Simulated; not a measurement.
Single-point calculation, with input and output: W₃N₄

The run: single-point calculation of W₃N₄ (7 atoms in the cell). Method and program: DFT LDA, scalar-relativistic, plane waves, PAW, PAW set soft_1, no spin polarisation.

The structure derives from an entry of the Crystallography Open Database. Figures and captions count atoms from 1; the log counts them from 0 in places.

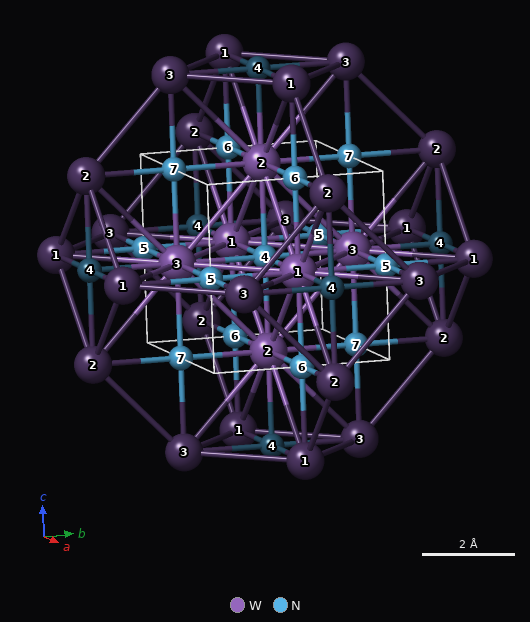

Fig. 1: The structure (ball-and-stick view of the cell of the calculation, set on other vectors, seen slightly off an axis; neighbours outside the cell are drawn fainter; atoms are numbered from 1 in the order of the input).

Input:
```yaml
crystal:
  lattice:
    - [4.1570909591, 0.0, -0.1939282932]
    - [0.0, 4.1570909591, 0.0]
    - [-0.1939282932, 0.0, 3.866094592]
  atoms:
    - { symbol: W, position: [0.5, 0.5, 0.0] }
    - { symbol: W, position: [0.0, 0.5, 0.5] }
    - { symbol: W, position: [0.5, 0.0, 0.5] }
    - { symbol: "N", position: [0.5, 0.5, 0.5] }
    - { symbol: "N", position: [0.5, 0.0, 0.0] }
    - { symbol: "N", position: [0.0, 0.5, 0.0] }
    - { symbol: "N", position: [0.0, 0.0, 0.5] }
basis:
  ecutwfc: 520.0
kpoints:
  mp_grid: { grid: [10, 10, 10] }
hamiltonian:
  xc: lda
  pseudopotentials: { kind: paw, paw: { folder: soft_1 } }
scf:
  occupations: { method: gaussian, width: 0.15 }
output:
  forces: true
  stress: true
  eigenvalues: true
  write_density: true
  write_potential: true
  elf: true
  volumetric_format: npy
```

Hardware: 4 threads of Arm Neoverse N1, 98 GiB of memory available, shared host.

Command:
```bash
dft run input.yaml --threads 4 --pin off --max-ram 8192MiB --backend cpu --events-out ev --progress --plain --runs-dir out
```

What the program printed:
```
Warning: [file] the record states the generating functional pbe (its physics header spells it `PBE`), which answers neither for hamiltonian.xc's functional nor for the lda family's — results may be inconsistent (PPs are generated against a specific XC)
Warning: [file] the record states the generating functional pbe (its physics header spells it `PBE`), which answers neither for hamiltonian.xc's functional nor for the lda family's — results may be inconsistent (PPs are generated against a specific XC)
Engine: dft, aarch64-unknown-linux-gnu
Pseudopotentials: kind: paw
Pseudopotential: W, paw, valence charge 14, recommended cutoff 420 eV (normal), [file]
Pseudopotential: N, paw, valence charge 5, recommended cutoff 420 eV (normal), [file]
Functional definition: SPW92
  exchange = slater_x
  correlation = pw_c
Crystal: 7 atoms, lattice volume = 66.655 Å³
Basis set: ecut = 520 eV, 1793 PW (Γ)
Bands: 38, of which v1, the nominal top of the filled ones, is band 31 counted from 1 (30 counted from 0)
Symmetry: 4 space group operations
Space group: P2/m (ITA 10), of the structure as read, at distance tolerance 4.1e-5 Å
k-points: 312 of 1000
Non-local potential: W, projectors of the file, l = 0: 3, l = 1: 2, l = 2: 2, l = 3: 1
Non-local potential: N, projectors of the file, l = 0: 2, l = 1: 2, l = 2: 1
PAW form: soft (Blöchl's): semilocal exchange-correlation on the pseudo side does not see the compensation charge
PAW frozen core: W, regenerated for the run's functional, and the local potential with it (the file was generated under x = pbe(κ = 0.804, μ = 0.2195149727645171), c = pbe(β = 0.06672455060314922))
PAW frozen core: N, regenerated for the run's functional, and the local potential with it (the file was generated under x = pbe(κ = 0.804, μ = 0.2195149727645171), c = pbe(β = 0.06672455060314922))
PAW one-centre angular grid: W, 590 points (default); XC on 64 Gauss nodes
PAW one-centre angular grid: N, 110 points (default); XC on 64 Gauss nodes
Initial density: superposition of atomic densities (chi_scale 0.1, normalization cell, long waves kept (reshape's long-wave potential 0.00 eV rms))
Initial wavefunctions: pseudopotential atomic-orbital guess
Functional: x = slater, c = lda
SCF iter   1: F=—  HF=-31891.918774 eV  |F-HF|=—  |Δ(HF+E_count)|=         —  Δρ=1.41e-1  dr2=1.41e1  ethr=3.10e-3  ⟨swp⟩=6.2  Hψ=48940  notcnv=0
preconditioner: auto → Kerker (q_TF=auto, 2.696 Å⁻¹)  [metal: Δε(μ)=0.007 eV  Ē_g=10.842 eV  σ=0.150 eV  W_gap=0.03  n_scr=22 (ndim 8)  ℏωp=28.0 eV  f_vac=0.000  D(μ)=2.80/eV (n_scr^D=22)]
SCF iter   2: F=—  HF=-31888.887580 eV  |F-HF|=—  |Δ(HF+E_count)|=    3.03e0  Δρ=6.12e-2  dr2=2.65e0  ethr=3.10e-3  ⟨swp⟩=2.9  Hψ=23024  notcnv=0  defer=330
SCF iter   3: F=—  HF=-31888.172590 eV  |F-HF|=—  |Δ(HF+E_count)|=   7.15e-1  Δρ=1.42e-2  dr2=9.46e-2  ethr=3.10e-3  ⟨swp⟩=2.3  Hψ=19963  notcnv=0  defer=336
SCF iter   4: F=—  HF=-31888.147829 eV  |F-HF|=—  |Δ(HF+E_count)|=   2.48e-2  Δρ=2.91e-3  dr2=1.06e-2  ethr=1.53e-4  ⟨swp⟩=2.4  Hψ=20254  notcnv=0  defer=320
SCF iter   5: F=—  HF=-31888.145650 eV  |F-HF|=—  |Δ(HF+E_count)|=   2.18e-3  Δρ=1.22e-3  dr2=2.14e-3  ethr=1.71e-5  ⟨swp⟩=2.0  Hψ=16575  notcnv=0  defer=320
SCF iter   6: F=—  HF=-31888.145292 eV  |F-HF|=—  |Δ(HF+E_count)|=   3.58e-4  Δρ=3.42e-4  dr2=1.25e-4  ethr=3.45e-6  ⟨swp⟩=2.1  Hψ=15543  notcnv=0  defer=320
SCF iter   7: F=—  HF=-31888.145270 eV  |F-HF|=—  |Δ(HF+E_count)|=   2.18e-5  Δρ=5.85e-5  dr2=2.73e-6  ethr=2.02e-7  ⟨swp⟩=2.0  Hψ=17054  notcnv=0  defer=320
SCF iter   8: F=—  HF=-31888.145272 eV  |F-HF|=—  |Δ(HF+E_count)|=   1.80e-6  Δρ=1.64e-5  dr2=1.89e-7  ethr=4.41e-9  ⟨swp⟩=2.1  Hψ=17945  notcnv=0  defer=321
SCF iter   9: F=-31888.145272 eV  HF=-31888.145272 eV  |F-HF|=1.40e-9  |Δ(HF+E_count)|=   3.12e-8  Δρ=1.75e-6  dr2=2.38e-9  ethr=1.61e-10  ⟨swp⟩=15.3  Hψ=88200  notcnv=0
SCF 1 converged in 9 iterations: F = -31888.145272 eV  dr2 = 2.38e-9
  greatest PAW one-centre occupation: 0.999 electrons in one spin orbital (limit 2), on the W atom at site 0 (counted from 0), in its partial waves of l = 0
SCF converged after 9 iterations
Free energy (F): -31888.145272 eV
Harris-Foulkes:  -31888.145272 eV  (|F-HF|=1.40e-9)
Internal energy: -31888.115946 eV  (E = F + TS)
E sigma→0 (E₀):  -31888.130609 eV
Entropy (-TS):   -0.029326 eV (-4.189 meV/atom)
Fermi energy:    20.989750 eV
--- Per-component energies (eV) ---
  E_band       = -174.028453
  E_kinetic    = 1814.957623
  E_local      = -2518.900081  (includes V_loc(G=0)·N_el)
  E_nonlocal   = 88.923629
  E_hartree    = 1018.475689
  E_xc         = -1041.841099
  E_vxc        = -1005.583385  (∫ρ·V_xc dr)
  E_paw        = -25452.227243  (= ΣΔE_a)
  E_vpaw       = -590.377108  (= ΣTr[D̂ρ^β])
  E_aug_tail   = -0.000039  (compensation charges beyond the density's cutoff)
  E_ewald      = -5798.674348
  E_core_change = 1.169924  (= ΣΔE_core)
  E_smearing   = -0.029326  (= −TS)
  E_closure    = 0.000000  (closes the sum)
  Σ components = -31888.145272   (vs F -31888.145272, Δ=0.00e0)
--- Forces (eV/Å), atoms counted from 1 ---
  atom   1  W      0.00000000     0.00000000     0.00000000
  atom   2  W      0.00000000     0.00000000     0.00000000
  atom   3  W      0.00000000     0.00000000    -0.00000000
  atom   4  N      0.00000000     0.00000000     0.00000000
  atom   5  N      0.00000000     0.00000000     0.00000000
  atom   6  N      0.00000000     0.00000000     0.00000000
  atom   7  N      0.00000000     0.00000000    -0.00000000
  max |Σ_I F_I| component: 1.89e-29 eV/Å
--- Stress (GPa, compression-positive) ---
       14.306984      -0.000000       6.309117
       -0.000000      12.273018      -0.000000
        6.309117      -0.000000      92.886337
  P = ⅓ Tr σ = 39.8221 GPa (398.221 kbar)
--- Band table (eV; the first three rows and the last of 312) ---
  k-point 0: bands = ["-54.5285", "-54.4259", "-54.3672", "-19.6006", "-19.3844", "-19.2672", "-18.8621", "-18.6687", "-18.6366", "-18.6153", "-18.5055", "-18.3390", "0.7924", "3.0866", "4.0433", "4.8591", "14.0570", "14.0869", "14.6124", "14.7829", "15.0545", "15.2105", "16.2051", "16.3717", "17.1716", "17.4551", "17.4599", "17.9915", "18.5831", "18.7111", "19.4190", "19.5202", "19.9260", "20.3966", "20.9077", "20.9877", "22.5537", "23.8408"]
  k-point 1: bands = ["-54.5254", "-54.4268", "-54.3692", "-19.5796", "-19.3692", "-19.2574", "-18.8651", "-18.6867", "-18.6435", "-18.6181", "-18.5146", "-18.3667", "0.9227", "3.2023", "4.1720", "4.8637", "13.9474", "13.9685", "14.4972", "14.5125", "14.6830", "15.1239", "16.2057", "16.7172", "16.8081", "17.1652", "17.5308", "17.7247", "18.1984", "18.2695", "18.9782", "19.9095", "20.3670", "20.6841", "21.1093", "21.5440", "22.8039", "23.8435"]
  k-point 2: bands = ["-54.5166", "-54.4300", "-54.3746", "-19.5189", "-19.3263", "-19.2289", "-18.8721", "-18.7402", "-18.6689", "-18.6262", "-18.5344", "-18.4414", "1.2868", "3.5268", "4.5358", "4.8752", "13.4775", "13.6799", "13.6872", "14.2303", "14.2930", "15.0736", "15.1721", "15.7947", "16.7582", "16.8429", "17.7514", "17.7707", "18.2084", "18.2710", "18.5115", "19.9060", "20.6045", "21.6419", "21.8156", "22.5071", "23.1725", "23.8495"]
  k-point 311: bands = ["-54.4692", "-54.4645", "-54.3862", "-19.9981", "-19.3320", "-19.3137", "-19.0122", "-18.7125", "-18.6267", "-18.4231", "-18.3804", "-18.2669", "4.5556", "6.3874", "6.5705", "6.8650", "9.2190", "9.3831", "9.4613", "11.4251", "11.7689", "12.2600", "12.3371", "12.9768", "13.1165", "13.3957", "17.2304", "18.8055", "21.2422", "22.2031", "22.4381", "22.9494", "23.1560", "23.7244", "24.4759", "24.7516", "25.0824", "26.9175"]
```

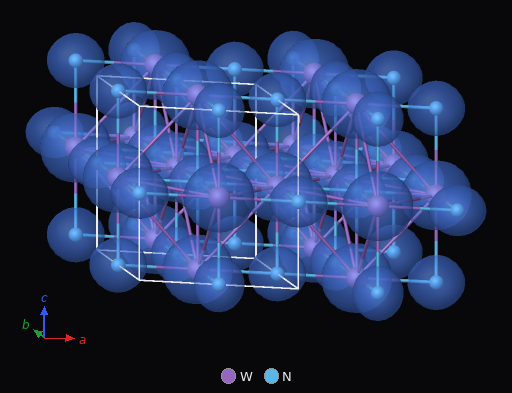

Fig. 2: Isosurface of the valence pseudo-density at 1.5 e/Å³ (blue), seen slightly off an axis. Sticks mark near contacts. The outline is the cell set on symmetry axes. At this value the density breaks into separate islands; it holds about 55 % of the electrons treated as valence (semicore included). It is pinched off along the W–N (1.94 Å), W–W (2.70 Å), W–N (2.08 Å) and W–W (2.84 Å) contacts. On the grid the lowest density along these lines, outside the cores, is 1 e/Å³ (W–N, 1.94 Å), 0.44 e/Å³ (W–W, 2.70 Å), 0.74 e/Å³ (W–N, 2.08 Å) and 0.37 e/Å³ (W–W, 2.84 Å). The fields are those of the smooth PAW valence density.

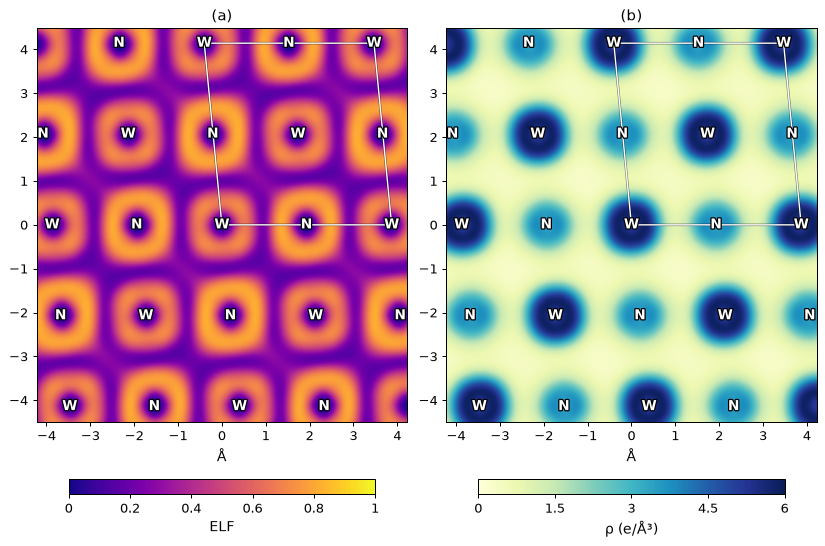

Fig. 3: (a) electron localisation function; (b) valence pseudo-density on the (010) plane of the conventional cell. The section cuts through W and N sites. W–N (1.94 Å): the density is about 1 e/Å³ at the midpoint; the ELF peaks at about 0.80 in the valence shell of N, 0.6 Å from its nucleus, and drops to about 0.20 between the two atoms (no shared pair; the contact is polar). W–W (2.70 Å): the density is about 0.44 e/Å³ at the midpoint; the ELF is about 0.30 at the midpoint (no localised pair between them). W–N (2.08 Å): the density is about 0.75 e/Å³ at the midpoint; the ELF is about 0.20 at the midpoint; no shared pair; the contact is polar. Away from the nuclei the density in this plane falls to 0.34 e/Å³ at its lowest. The strong features right at W lie inside the PAW spheres (semicore, d or f shells) and say nothing about bonding.

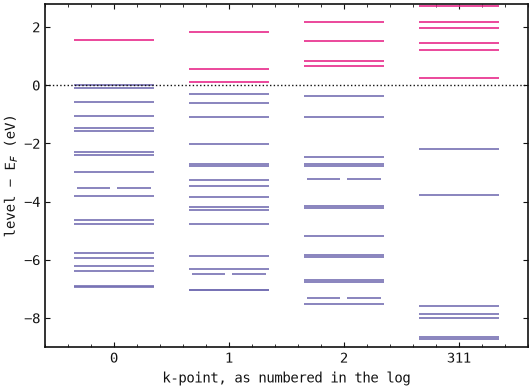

Fig. 4: Kohn–Sham levels near the Fermi level (dotted) at the few k-points that the log prints; levels within 0.02 eV of each other stand side by side. The system is metallic on the full mesh.

Results in brief:

```tsv
quantity	value
outcome	converged
space group (tolerance 0.01 Å)	P2/m (10)
electrons treated	62
free energy	−31888.1453 eV
Fermi energy	20.990 eV
gap on the k-point mesh	none (metallic)
pressure	39.82 GPa
largest force (length of the vector)	under 0.001 eV/Å
wall time	43 s (CPU time 2.8 min)
peak memory	0.93 GiB
```

Remarks:

Warnings of the run: the PAW datasets were made with another functional. Spin–orbit coupling is left out, which matters for W.
